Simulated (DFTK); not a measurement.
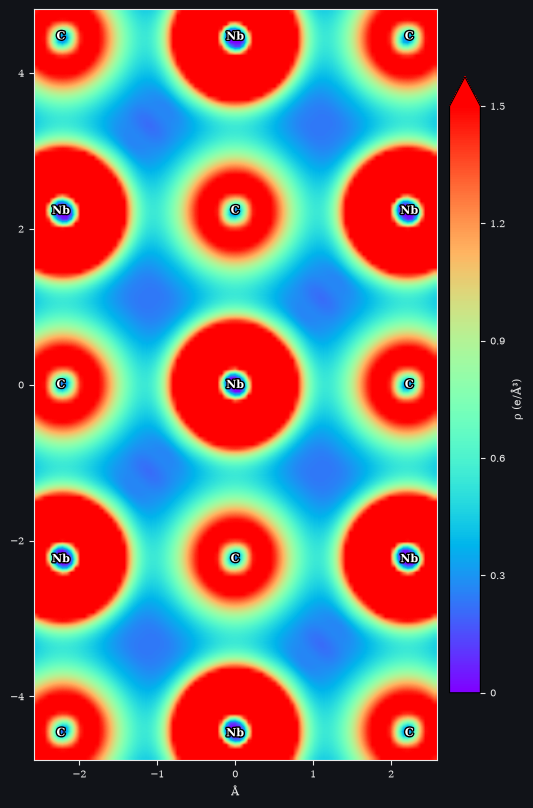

Figure. NbC. Valence pseudo-density on the (001) plane of the conventional cell.

Space group Fm-3m; computed pressure about −4 GPa in this cell.

Method: Kohn-Sham DFT of a periodic cell, PBEsol, dojo.nc.sr.PBEsol.v0_4_1.standard.upf (DFTK 0.8.2).

In a pseudopotential calculation such maps are meaningful between the atoms, not at the nuclei.

The calculation's input:

```
using DFTK
using PseudoPotentialData
using Unitful, UnitfulAtomic
using LinearAlgebra, Printf
include("save.jl")
disable_threading()

# lattice vectors are the columns
lattice = austrip(1u"Å") * [           0.0        2.23455        2.23455;
                  2.23455            0.0        2.23455;
                  2.23455        2.23455            0.0]
symbols   = [:Nb, :C]
positions = [[0.0, 0.0, 0.0],
             [0.5, 0.5, 0.5]]
pseudopotentials = PseudoFamily("dojo.nc.sr.pbesol.v0_4_1.standard.upf")
elements = Dict(s => ElementPsp(s, pseudopotentials) for s in unique(symbols))
atoms    = [elements[s] for s in symbols]

build_model(lattice, positions; symmetries=true) =
    model_DFT(lattice, atoms, positions;
              functionals=PBEsol(),
              temperature=austrip(0.05u"eV"),
              smearing=Smearing.FermiDirac(),
              symmetries)
Ecut  = 41.0  # hartree
kgrid = [10, 10, 10]
tol   = 1e-6
to_GPa = ustrip(uconvert(u"GPa", 1u"hartree/bohr^3"))

model = build_model(lattice, positions)
basis = PlaneWaveBasis(model; Ecut, kgrid)
display(basis)
scfres = self_consistent_field(basis;
                               tol,
                               nbandsalg=AdaptiveBands(model; n_bands_converge=13))
display(scfres.energies)
@printf "Fermi level: %.6f eV\n" ustrip(auconvert(u"eV", something(scfres.εF, NaN)))
forces = compute_forces_cart(scfres)
println("Forces (eV/Å)")
for (s, f) in zip(symbols, forces)
    @printf "%-3s %12.6f %12.6f %12.6f\n" s ustrip.(auconvert.(u"eV/Å", f))...
end
stress = compute_stresses_cart(scfres)
println("Stress (GPa)")
display(round.(stress * to_GPa; digits=4))
println("Levels at the first k-point (eV): ", round.(ustrip.(auconvert.(u"eV", scfres.eigenvalues[1][1:scfres.n_bands_converge])); digits=4))
save_scf!(scfres; forces, stress)
```

Command:

```sh
julia --threads=1 run.jl
```

Below, planes, directions and counts refer to the conventional cell (a = 4.47 Å, b = 4.47 Å, c = 4.47 Å, α = 90.00°, β = 90.00°, γ = 90.00°).

Question: What do the fields say about this system?

Answer: Atoms in the plane: Nb and C.
Nb–C (2.23 Å): ρ is about 0.56 e/Å³ halfway.
Between the atoms the lowest density in this plane is 0.21 e/Å³.

Cost: a run of the PBEsol single point behind this (2 atoms in its input) needed 2 min (wall time) on one thread of Intel Xeon Platinum 8488C (Sapphire Rapids). The host was shared with other jobs, which can slow a run.
